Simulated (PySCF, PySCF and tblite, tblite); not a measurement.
# PhCH2CHF2 (C8H8F2): conformers and averaged spectra, part 2 of 2

PySCF and tblite. Atoms count from 0. Earlier steps stand in the parts before.

## 6. Couplings, conformer 2: B3LYP/pcJ-1+6-31G*

The job: settings as JSON, then the geometry in Å.

```
{"job": {"xc": "B3LYP", "basis": {"default": "6-31G*", "H": "pcJ-1", "F": "pcJ-1"}, "nuclei": ["H", "F", "P", "Si", "B"], "kind": "j"}, "charge": 0, "multiplicity": 1}
F     -2.356343     1.338641    -0.535500
C     -2.416979    -0.007805    -0.671882
F     -1.967488    -0.284019    -1.919630
C     -1.573613    -0.710610     0.389183
C     -0.130646    -0.285605     0.297523
C      0.749846    -0.968329    -0.530741
C      2.065218    -0.554569    -0.643822
C      2.511168     0.545906     0.067874
C      1.636084     1.233350     0.891262
C      0.320475     0.820528     1.004854
H     -3.480974    -0.294697    -0.634593
H     -1.991436    -0.453682     1.363800
H     -1.671465    -1.785196     0.227497
H      0.402406    -1.823407    -1.092379
H      2.742362    -1.091587    -1.291333
H      3.537899     0.868830    -0.021028
H      1.977243     2.095560     1.444860
H     -0.362515     1.363007     1.642399
```

The log of the run:

```text
coarse grid: 15824 points
cycle   1  E = -509.2939159690  dE =  1.583e+00  |g| = 7.906e-01  |ddm| = 4.018e+00
cycle   2  E = -509.1957874211  dE =  9.813e-02  |g| = 1.145e+00  |ddm| = 1.338e+00
cycle   3  E = -509.4117288561  dE = -2.159e-01  |g| = 9.809e-02  |ddm| = 7.702e-01
cycle   4  E = -509.4134935039  dE = -1.765e-03  |g| = 4.262e-02  |ddm| = 1.234e-01
cycle   5  E = -509.4138757428  dE = -3.822e-04  |g| = 1.506e-02  |ddm| = 5.330e-02
cycle   6  E = -509.4139328084  dE = -5.707e-05  |g| = 5.049e-03  |ddm| = 1.965e-02
cycle   7  E = -509.4139396985  dE = -6.890e-06  |g| = 5.851e-04  |ddm| = 4.941e-03
final grid: 155848 points
cycle   8  E = -509.3680958496  dE = -1.116e-04  |g| = 8.857e-03  |ddm| = 3.406e-02
cycle   9  E = -509.3680871508  dE =  8.699e-06  |g| = 1.164e-02  |ddm| = 1.619e-02
cycle  10  E = -509.3681122790  dE = -2.513e-05  |g| = 1.224e-03  |ddm| = 8.727e-03
cycle  11  E = -509.3681125536  dE = -2.746e-07  |g| = 3.359e-04  |ddm| = 1.259e-03
cycle  12  E = -509.3681125737  dE = -2.014e-08  |g| = 1.591e-04  |ddm| = 4.079e-04
cycle  13  E = -509.3681125805  dE = -6.775e-09  |g| = 3.658e-05  |ddm| = 1.948e-04
cycle  14  E = -509.3681125808  dE = -3.554e-10  |g| = 6.046e-06  |ddm| = 4.138e-05
converged SCF energy = -509.3681125808

Indirect spin-spin couplings (Hz)
  i      j    bonds     total        FC       PSO       DSO        SD
  0 F    2 F    2    259.969    51.495   121.860    -0.426    87.041
  0 F   10 H    2     63.157    66.638     0.938    -0.830    -3.590
  0 F   11 H    3      3.319     1.640     1.891     0.087    -0.300
  0 F   12 H    3     31.737    34.129    -0.312    -1.958    -0.122
  0 F   14 H    6     -0.417    -0.176     0.549    -0.747    -0.043
  0 F   15 H    7     -0.255     0.033     0.331    -0.615    -0.004
  0 F   16 H    6     -0.276    -0.027    -0.023    -0.253     0.027
  0 F   17 H    5      1.552     1.624    -1.306     1.127     0.108
  2 F   10 H    2     63.184    66.667     0.937    -0.830    -3.590
  2 F   11 H    3     31.760    34.153    -0.313    -1.958    -0.122
  2 F   12 H    3      3.356     1.678     1.890     0.088    -0.300
  2 F   13 H    5      1.623     1.696    -1.321     1.139     0.110
  2 F   14 H    6     -0.278    -0.029    -0.024    -0.252     0.027
  2 F   15 H    7     -0.251     0.037     0.332    -0.616    -0.004
  2 F   16 H    6     -0.422    -0.180     0.550    -0.748    -0.043
 10 H   11 H    3      1.925     1.910    -0.039     0.053         -
 10 H   12 H    3      1.917     1.903    -0.037     0.052         -
 10 H   14 H    6     -0.218     0.079     0.736    -1.033         -
 10 H   15 H    7     -0.375    -0.058     0.731    -1.049         -
 10 H   16 H    6     -0.217     0.080     0.735    -1.032         -
 11 H   12 H    2    -13.902   -13.616     1.581    -1.867         -
 11 H   13 H    4     -0.674    -0.252     0.920    -1.342         -
 11 H   15 H    6     -0.700    -0.321     0.711    -1.091         -
 12 H   15 H    6     -0.706    -0.327     0.711    -1.091         -
 12 H   17 H    4     -0.680    -0.259     0.917    -1.338         -
 13 H   14 H    3      8.650     8.823     0.033    -0.206         -
 13 H   15 H    4      0.391     1.034     1.138    -1.782         -
 13 H   17 H    4      1.067     1.737     1.193    -1.863         -
 14 H   15 H    3      8.476     8.700     0.193    -0.417         -
 14 H   16 H    4      0.488     1.154     1.197    -1.863         -
 15 H   16 H    3      8.477     8.701     0.193    -0.417         -
 15 H   17 H    4      0.392     1.035     1.139    -1.782         -
 16 H   17 H    3      8.648     8.821     0.034    -0.207         -
```

Wall time 51 s (1 thread of AMD EPYC 7B13, shared host); peak memory 1.1 GiB.

Key values: HOMO -6.71 eV, LUMO -0.09 eV; dipole 1.99 D.

## 7. Boltzmann average: properties at PBE0/pcSseg-1

The job: settings as JSON, then the geometry in Å.

```
{"job": {"study": "conf", "smiles": "FC(F)Cc1ccccc1", "search": {"seed": 3597, "n_embed": 90, "ff_keep": 18, "window": 3.0, "nmax": 7, "temps": [150, 200, 250, 298.15, 400], "t_ref": 298.15, "order": 0.0005}, "level": {"nmr": {"xc": "PBE0", "basis": "pcSseg-1"}, "j": {"xc": "B3LYP", "basis": {"default": "6-31G*", "H": "pcJ-1", "F": "pcJ-1"}, "nuclei": ["H", "F", "P", "Si", "B"]}}, "kind": "conf"}, "charge": 0, "multiplicity": 1}
F     -3.673718     0.412836     0.638300
C     -2.343530     0.189691     0.793149
F     -2.238681    -0.966910     1.490417
C     -1.653493     0.078734    -0.560936
C     -0.161641     0.001528    -0.380103
C      0.462176    -1.225761    -0.200928
C      1.829602    -1.293124    -0.000597
C      2.586559    -0.134397     0.021736
C      1.970844     1.093057    -0.153892
C      0.602908     1.160748    -0.350335
H     -1.938679     0.996683     1.423555
H     -2.033351    -0.814552    -1.060516
H     -1.932072     0.957959    -1.144010
H     -0.126462    -2.130950    -0.214758
H      2.304335    -2.252874     0.138024
H      3.653912    -0.187093     0.175562
H      2.556889     1.999967    -0.138250
H      0.125643     2.120776    -0.488075
```

The log of the run:

```text
conformer  sym    E(xTB)   E(DFT)   G(298.15 K)  weight  dipole/D
    1     C1      0.000    0.000    0.000   0.8624    2.147
    2     Cs      0.872    0.574    1.087   0.1376    1.932

mean shielding (ppm) by class
class atoms           150 K      200 K      250 K   298.15 K      400 K
  0 F  0,2          304.656    304.807     304.93    305.026    305.172
  1 C  1             62.345       62.5     62.627     62.726     62.877
  2 C  3            139.923    139.951    139.974    139.992    140.019
  3 C  4             47.638     47.727       47.8     47.856     47.943
  4 C  5,9           51.166     51.121     51.084     51.056     51.012
  5 C  6,8           52.384     52.413     52.437     52.456     52.484
  6 C  7              53.86     53.865     53.869     53.872     53.877
  7 H  10            25.757     25.743     25.733     25.724     25.711
  8 H  11,12         28.598     28.601     28.604     28.605     28.609
  9 H  13,17         24.116     24.116     24.115     24.114     24.114
 10 H  14,16         24.026     24.027     24.028     24.029      24.03
 11 H  15            24.092     24.092     24.092     24.092     24.092
```

The search (ETKDG and KDG, MMFF94s, GFN2-xTB) embedded 90 structures, kept 3 distinct ones after the force field and 2 after xTB; 2 were carried on (window 3.0 kcal/mol at the search's own energies). Energies: PBE0/pcSseg-1 with D3(BJ).

Conformer by conformer (298 K):

```
no.  group  mirror pair  ΔE xTB  ΔE DFT    ΔG  weight (%)  μ (D)  F0–C1–C3–C4 (°)  C1–C3–C4–C5 (°)     A, B, C (GHz)
  1     C1          yes    0.00    0.00  0.00        86.2   2.15              173               88  3.28, 0.74, 0.66
  2     Cs           no    0.87    0.57  1.09        13.8   1.93              -59              -89  2.65, 0.91, 0.80
```

Energies in kcal/mol. ΔG holds xTB vibrations and rotation, symmetry numbers and mirror pairs.

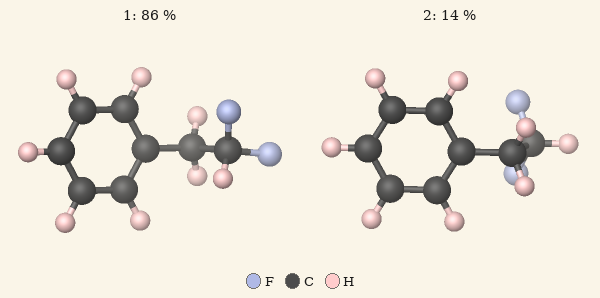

The conformers with their weights.

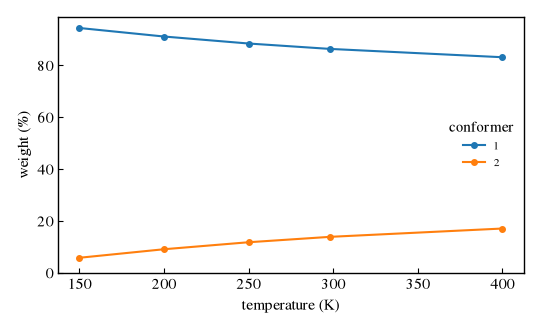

Weights against temperature.

Other ways of weighting, at the same temperature:

```csv
scheme,1,2,mean μ (D)
DFT free energy,86,14,2.12
"DFT energy, symmetry counted",84,16,2.11
DFT energy alone,72,28,2.09
"xTB energy, symmetry counted",90,10,2.12
xTB free energy,91,9,2.13
lowest conformer only,100,0,2.15
equal weights,50,50,2.04
conformers found from three starts alone,100,0,2.15
```

Shifts against references run at the same level (¹³C TMS 186.9, ¹H TMS 31.72, ¹⁹F CFCl3 170.9 ppm of shielding), by class of atoms, at 298 K:

```csv
atoms,environment,no. 1,no. 2,average,measured
C4,substituted aromatic carbon,139.4,136.7,139.1,–
"C5, C9",aromatic CH,135.7,137.1,135.9,–
"C6, C8",aromatic CH,134.6,133.7,134.5,–
C7,aromatic CH,133.1,132.9,133.1,–
C1,sp3 CH bonded to 2 F,124.8,120.1,124.2,–
C3,sp3 CH2 on an aromatic ring,47.1,46.2,46.9,–
"H14, H16",hydrogen on an aromatic CH,7.69,7.65,7.69,–
H15,hydrogen on an aromatic CH,7.62,7.62,7.62,–
"H13, H17",hydrogen on an aromatic CH,7.60,7.62,7.60,–
H10,hydrogen on an sp3 CH bonded to 2 F,5.94,6.34,5.99,–
"H11, H12",hydrogen on an sp3 CH2 on an aromatic ring,3.12,3.03,3.11,–
"F0, F2",fluorine of a CF2 group,-133.5,-138.0,-134.1,-115.1
```

Measured: G. Saielli, R. Bini, A. Bagno, Computational 19F NMR. 2. Organic compounds, RSC Adv. 2014, ESI (exp. from Berger-Braun-Kalinowski 1994 and Everett 1995).

Couplings (Hz, B3LYP/pcJ-1+6-31G*; one pair named for each class), from conformers that hold 100 % of the weight:

```
   pair  bonds  no. 1  no. 2  average
  F0–F2      2  255.5  260.0    256.1
 F0–H10      2   62.9   63.2     63.0
H11–H12      2  -13.7  -13.9    -13.7
 F0–H11      3   18.2    3.3     16.2
 F0–H12      3   10.8   31.8     13.7
H13–H14      3    8.7    8.7      8.7
H14–H15      3    8.5    8.5      8.5
H10–H11      3    4.9    1.9      4.5
H13–H17      4    1.1    1.1      1.1
```

Effective distances for nuclear Overhauser effects, ⟨r⁻⁶⟩^(−1/6) over all pairs of two classes (Å): H14···H15 2.47; H10···H11 2.70; H11···H13 2.72; H13···H14 2.75; H10···H13 3.36.

## 8. What came out

This closing draws on all 2 parts.

| quantity | value |
| --- | --- |
| conformers | 2; the first in weight is no. 1 (C1), 86 % at 298 K |
| root-mean-square dipole | 2.12 D |
| averaged ¹³C shifts (PBE0/pcSseg-1) | 139.1, 135.9, 134.5, 133.1, 124.2, 46.9 ppm |
| averaged ¹H shifts (PBE0/pcSseg-1) | 7.69, 7.62, 7.60, 5.99, 3.11 ppm |
| averaged ¹⁹F shifts (PBE0/pcSseg-1) | -134.1 ppm |

Conformer 1 leads with 86 % at 298 K, and its share goes from 94 % at 150 K to 83 % at 400 K. Among conformers over 5 %, C1 differs by 4.7 ppm, while the average moves by 0.5 ppm from 150 to 400 K. Against 1 measured ¹⁹F shift the average misses by 19.0 ppm, the leading conformer alone by 18.4 ppm. Vibration and solvent are missing from the shifts, so part of that gap is not the functional's. Among vicinal couplings, F0–H12 differs most between the conformers listed (10.8 for no. 1, 31.8 for no. 2; average 13.7 Hz).
